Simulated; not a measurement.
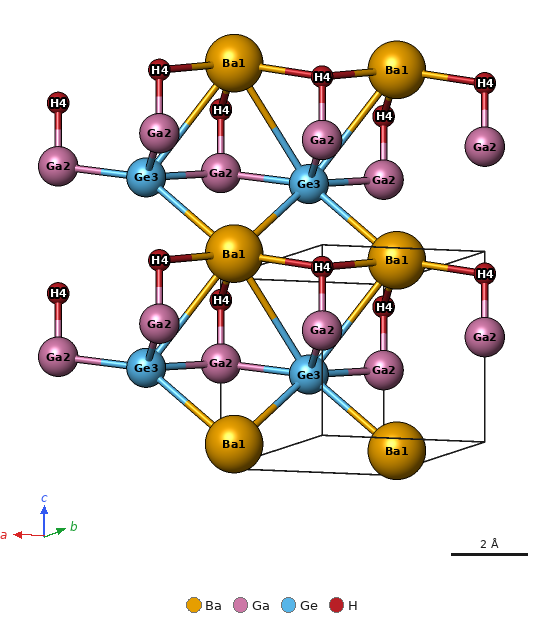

Figure 1. The structure as given in the input (ball-and-stick view of the cell of the calculation, repeated 2 × 1 × 2, seen at an oblique angle; atoms are numbered from 1 in the order of the input). An atom can appear more than once, as a periodic image.

BaGaGeH: single-point calculation

System: BaGaGeH (Cm, 4 atoms in the cell).
Method: DFT r2SCAN, scalar-relativistic, plane waves, PAW, no spin polarisation.

The structure derives from an entry of the Crystallography Open Database. It belongs to a series of runs on one base structure; here: strain -0.0600 x Voigt [0, 1, 0, 0, 0, 0], atoms carried along. Figures and captions count atoms from 1; the log counts them from 0 in places.

## What the program printed
```
Engine: dft, aarch64-unknown-linux-gnu
Pseudopotentials: kind: paw
Pseudopotential: Ba, paw, valence charge 10, recommended cutoff 500 eV (meta_gga), Ba.paw
Pseudopotential: Ga, paw, valence charge 13, recommended cutoff 500 eV (meta_gga), Ga.paw
Pseudopotential: Ge, paw, valence charge 14, recommended cutoff 500 eV (meta_gga), Ge.paw
Pseudopotential: H, paw, valence charge 1, recommended cutoff 500 eV (meta_gga), H.paw
Functional definition: r2SCAN
  parameter k0 = 0.174
  parameter k1 = 0.065
  parameter a1 = 4.9479
  exchange = r2scan_x(k0 = k0, k1 = k1, a1 = a1)
  correlation = r2scan_c
Crystal: 4 atoms, lattice volume = 82.125 Å³
Basis set: ecut = 500 eV, 2093 PW (Γ), exchange–correlation on 128×128×160 points (64 copies of the dense FFT grid, shifted against one another)
Bands: 23, of which v1, the nominal top of the filled ones, is band 19 counted from 1 (18 counted from 0)
Symmetry: 2 space group operations
Space group: Cm (ITA 8), of the structure as read, at distance tolerance 4.3e-5 Å
k-points: 242 of 864 (time reversal used)
Non-local potential: Ba, projectors of the file, l = 0: 3, l = 1: 2, l = 2: 2, l = 3: 2
Non-local potential: Ga, projectors of the file, l = 0: 2, l = 1: 2, l = 2: 3, l = 3: 1
Non-local potential: Ge, projectors of the file, l = 0: 2, l = 1: 2, l = 2: 3, l = 3: 1
Non-local potential: H, projectors of the file, l = 0: 2, l = 1: 1
PAW form: soft (Blöchl's): semilocal exchange-correlation on the pseudo side does not see the compensation charge
PAW frozen core: Ba, regenerated for the run's functional (the file was generated under x = pbe(κ = 0.804, μ = 0.2195149727645171), c = pbe(β = 0.06672455060314922))
PAW frozen core: Ga, regenerated for the run's functional (the file was generated under x = pbe(κ = 0.804, μ = 0.2195149727645171), c = pbe(β = 0.06672455060314922))
PAW frozen core: Ge, regenerated for the run's functional (the file was generated under x = pbe(κ = 0.804, μ = 0.2195149727645171), c = pbe(β = 0.06672455060314922))
PAW one-centre angular grid: Ba, 302 points (default); XC on 160 Gauss nodes
PAW one-centre angular grid: Ga, 590 points (default); XC on 160 Gauss nodes
PAW one-centre angular grid: Ge, 590 points (default); XC on 160 Gauss nodes
PAW one-centre angular grid: H, 302 points (default); XC on 160 Gauss nodes
Initial density: superposition of atomic densities (neutral atoms: chi_scale 0, normalization atom), corrected by the library's trained network
Initial wavefunctions: pseudopotential atomic-orbital guess
Functional: x = r2scan, c = r2scan; τ floored in thin density (d = 2e-4 eV/Å³)
SCF iter   1: F=—  HF=-14075.886141 eV  |F-HF|=—  |Δ(HF+E_count)|=         —  Δρ=7.07e-3  dr2=5.47e-2  dr2_τ=9.30e-3  ethr=1.77e-3  ⟨swp⟩=7.8  Hψ=29294  notcnv=0
preconditioner: auto → Resta (q_TF=auto, 2.399 Å⁻¹)  ε∞=2.9  [insulator: Δε(μ)=0.485 eV  Ē_g=17.737 eV  σ=0.030 eV  W_gap=1.00  n_scr=22 (ndim 8)  ℏωp=24.6 eV  f_vac=0.000  D(μ)=0.00/eV (n_scr^D=0)  ε∞_Penn≈2.9]
SCF iter   2: F=—  HF=-14075.950466 eV  |F-HF|=—  |Δ(HF+E_count)|=   6.43e-2  Δρ=2.58e-3  dr2=9.21e-3  dr2_τ=2.60e-4  ethr=1.44e-4  ⟨swp⟩=3.0  Hψ=13783  notcnv=0
SCF iter   3: F=—  HF=-14075.949050 eV  |F-HF|=—  |Δ(HF+E_count)|=   1.42e-3  Δρ=1.63e-3  dr2=2.50e-3  dr2_τ=8.05e-5  ethr=2.42e-5  ⟨swp⟩=2.3  Hψ=9761  notcnv=0
SCF iter   4: F=—  HF=-14075.949063 eV  |F-HF|=—  |Δ(HF+E_count)|=   1.32e-5  Δρ=3.96e-4  dr2=9.15e-5  dr2_τ=4.54e-6  ethr=6.57e-6  ⟨swp⟩=2.2  Hψ=8873  notcnv=0
SCF iter   5: F=—  HF=-14075.949102 eV  |F-HF|=—  |Δ(HF+E_count)|=   3.85e-5  Δρ=1.63e-4  dr2=2.09e-5  dr2_τ=4.53e-7  ethr=2.41e-7  ⟨swp⟩=2.0  Hψ=9922  notcnv=0
SCF iter   6: F=—  HF=-14075.949105 eV  |F-HF|=—  |Δ(HF+E_count)|=   3.44e-6  Δρ=4.34e-5  dr2=1.80e-6  dr2_τ=3.86e-8  ethr=5.49e-8  ⟨swp⟩=2.0  Hψ=9922  notcnv=0
SCF iter   7: F=-14075.949107 eV  HF=-14075.949107 eV  |F-HF|=3.33e-8  |Δ(HF+E_count)|=   1.10e-6  Δρ=9.44e-6  dr2=5.17e-8  dr2_τ=5.98e-9  ethr=2.63e-10  ⟨swp⟩=7.5  Hψ=46478  notcnv=0
the search or the solves at the SCF's close seem to have found levels that the self-consistency loop had missed (the run counts 1). By its estimate they hold under 1e-12 electrons; where the run keeps them, the occupations were computed again with them
SCF 1 converged in 7 iterations: F = -14075.949107 eV  dr2 = 5.17e-8
  greatest PAW one-centre occupation: 0.998 electrons in one spin orbital (limit 2), on the Ge atom at site 2 (counted from 0), in its partial waves of l = 2
```

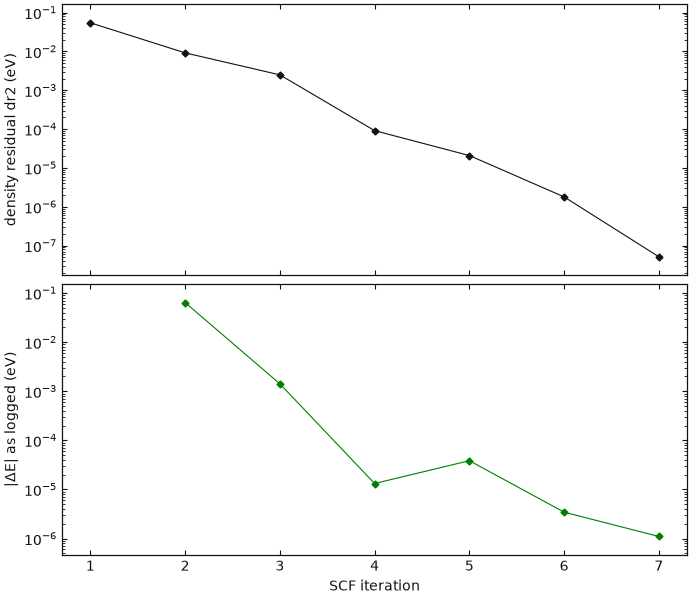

Figure 2. Convergence of the self-consistent field: density residual dr2 and size of the energy change against the SCF iteration. The residual falls at every step.

```
SCF converged after 7 iterations
Free energy (F): -14075.949107 eV
Harris-Foulkes:  -14075.949107 eV  (|F-HF|=3.33e-8)
Internal energy: -14075.949107 eV  (E = F + TS)
E sigma→0 (E₀):  -14075.949107 eV
Fermi energy:    9.306158 eV
--- Per-component energies (eV) ---
  E_band       = -229.910074
  E_kinetic    = 411.565532
  E_local      = -5107.041089  (includes V_loc(G=0)·N_el)
  E_nonlocal   = 902.555227
  E_hartree    = 2311.227686
  E_xc         = -299.776994
  E_vxc        = -290.353636  (∫ρ·V_xc dr)
  E_paw        = -9288.478779  (= ΣΔE_a)
  E_vpaw       = -783.781230  (= ΣTr[D̂ρ^β])
  E_aug_tail   = -0.000477  (compensation charges beyond the density's cutoff)
  E_vtau       = 14.682222  (kinetic-family band-sum trace: ∫τ·v_τ [+ j·A + Jᵃ·Aᵃ] dr)
  E_ewald      = -3004.331792
  E_core_change = -1.668420  (= ΣΔE_core)
  E_smearing   = -0.000000  (= −TS)
  E_closure    = 0.000000  (closes the sum)
  Σ components = -14075.949107   (vs F -14075.949107, Δ=0.00e0)
--- Forces (eV/Å), atoms counted from 1 ---
  atom   1  Ba     0.00000000     0.20723805     0.02014158
  atom   2  Ga     0.00000000     0.13048223     0.05116567
  atom   3  Ge    -0.00000000    -0.22951076     0.11653322
  atom   4  H     -0.00000000    -0.10821652    -0.18792191
  max |Σ_I F_I| component: 8.15e-5 eV/Å
--- Stress (GPa, compression-positive) ---
       -0.366709       0.000000       0.000000
        0.000000       7.127654       1.556156
        0.000000       1.556157       0.520379
  P = ⅓ Tr σ = 2.4271 GPa (24.271 kbar)
--- Band table (eV; the first three rows and the last of 242) ---
  k-point 0: bands = ["-19.4307", "-15.2028", "-15.1993", "-15.1396", "-15.1371", "-15.1259", "-6.2042", "-6.1316", "-6.1262", "-6.0849", "-6.0838", "-4.4675", "-4.0263", "-3.9892", "-1.5085", "4.1756", "7.6828", "8.4254", "8.7153", "9.9266", "12.5223", "12.9819", "13.1919"]
  k-point 1: bands = ["-19.4298", "-15.2028", "-15.1992", "-15.1397", "-15.1371", "-15.1259", "-6.2033", "-6.1314", "-6.1259", "-6.0853", "-6.0842", "-4.5681", "-4.0246", "-3.9873", "-1.2866", "3.8995", "7.9037", "8.5159", "8.8001", "9.9441", "11.9298", "12.3326", "12.7002"]
  k-point 2: bands = ["-19.4280", "-15.2028", "-15.1992", "-15.1397", "-15.1372", "-15.1259", "-6.2014", "-6.1310", "-6.1254", "-6.0862", "-6.0850", "-4.7433", "-4.0210", "-3.9834", "-0.8293", "3.3517", "8.3974", "8.7340", "8.9936", "9.8748", "11.2346", "11.7416", "12.0742"]
  k-point 241: bands = ["-19.3653", "-15.2016", "-15.1986", "-15.1401", "-15.1373", "-15.1236", "-6.1865", "-6.1456", "-6.1158", "-6.0961", "-6.0795", "-4.6168", "-4.4126", "-4.3220", "0.2669", "2.5379", "5.3653", "6.6405", "8.1545", "12.5126", "12.8367", "13.4102", "13.6518"]
```

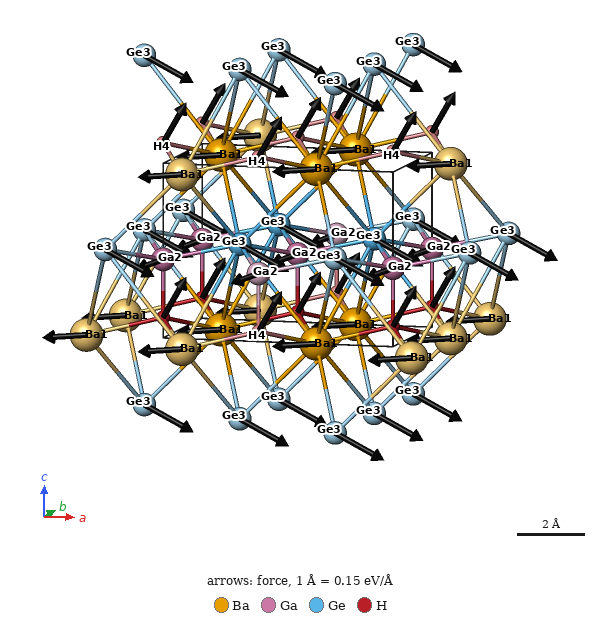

Figure 3. Forces on the atoms as black arrows (ball-and-stick view of the cell 2 times as large as that of the calculation, set on its symmetry axes, seen slightly off an axis; neighbours outside the cell are drawn fainter; atoms are numbered from 1 in the order of the input). The largest act on Ge3 (0.26 eV/Å); H4 (0.22 eV/Å); Ba1 (0.21 eV/Å); Ga2 (0.14 eV/Å). The geometry is not a stationary point of this energy.

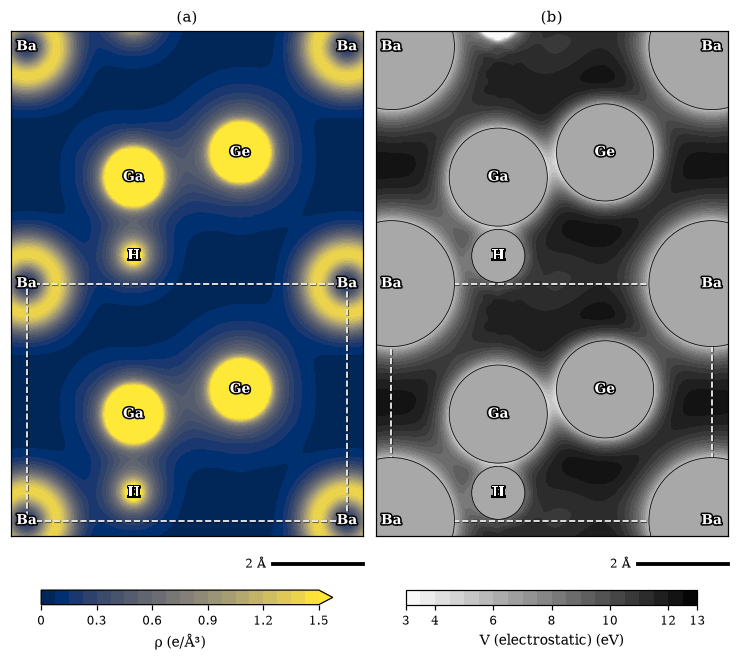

Figure 4. (a) valence pseudo-density; (b) electrostatic potential (local pseudopotential plus Hartree) felt by an electron on the (010) plane of the conventional cell. Grey discs, where drawn, cover atomic cores. Atoms in the plane: Ba, Ga, Ge and H. Ga–H (1.75 Å): ρ is about 0.59 e/Å³ halfway, with its minimum of 0.53 e/Å³ about 1.0 Å from Ga. Ga–Ge (2.44 Å): ρ is about 0.46 e/Å³ halfway. Ba–H (2.45 Å): ρ at the midpoint is about 0.36 e/Å³, with its minimum of 0.21 e/Å³ about 1.5 Å from Ba. Ba–Ge (3.34 Å): the density is about 0.13 e/Å³ at the midpoint. Away from the nuclei the density in this plane falls to 0.02 e/Å³ at its lowest. Outside the cores the potential energy rises away from the atoms and is highest about 1.8 Å from the nearest atoms; outside the discs it spans about 9 eV, and its zero is arbitrary. In a PAW calculation such maps are meaningful between the atoms, not at the nuclei.

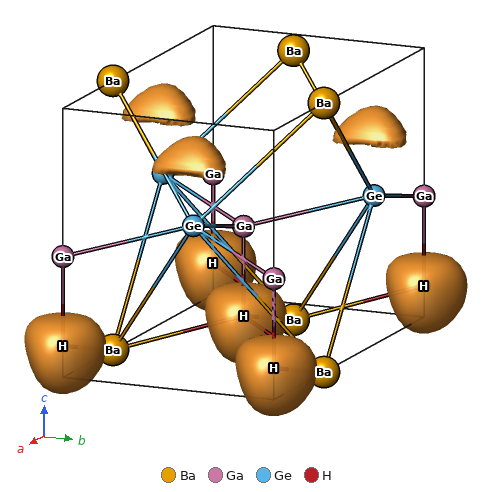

Figure 5. Isosurface of the electron localisation function at 0.75 (orange), seen slightly off an axis. Core shells and regions of very low density are left out. Sticks mark near contacts. The outline is the cell set on symmetry axes. Along the contacts the grid gives the following. Ga–H (1.75 Å): the ELF climbs to about 1 towards the hydrogen, as it does in any bond to H. Ga–Ge (2.44 Å): the ELF peaks at about 0.70 between the atoms.

This output came from the following input.

## The input
```yaml
crystal:
  lattice:
    - [4.3757982845, 0.0, 0.0]
    - [-2.1878991422, 3.5621793276, 0.0]
    - [0.0, 0.0, 5.2687]
  atoms:
    - { symbol: Ba, position: [0.3333333333, 0.6666666667, 0.0] }
    - { symbol: Ga, position: [0.0, 0.0, 0.5506] }
    - { symbol: Ge, position: [0.6666666667, 0.3333333333, 0.4463] }
    - { symbol: H, position: [0.0, 0.0, 0.883] }
basis:
  ecutwfc: 500
kpoints:
  mp_grid: { grid: [12, 12, 6] }
hamiltonian:
  xc: r2scan
scf:
  occupations: { method: gaussian, width: 0.03 }
output:
  forces: true
  stress: true
  eigenvalues: true
  write_density: true
  write_potential: true
  elf: true
  volumetric_format: npy
```

Run as:
```bash
dft run input.yaml --threads 1 --pin off --max-ram 2560MiB --backend cpu --events-out ev --progress --plain --runs-dir out
```

## Results in brief

- outcome: converged
- space group (tolerance 0.01 Å): Cm (8)
- electrons treated: 38
- free energy: −14075.9491 eV
- Fermi energy: 9.306 eV
- gap on the k-point mesh: 0.42 eV
- pressure: 2.43 GPa
- largest force (length of the vector): 0.257 eV/Å
- hardware: 1 thread of Arm Neoverse V1, 24 GiB of memory available, shared host
- wall time: 2.5 min
- peak memory: 0.82 GiB
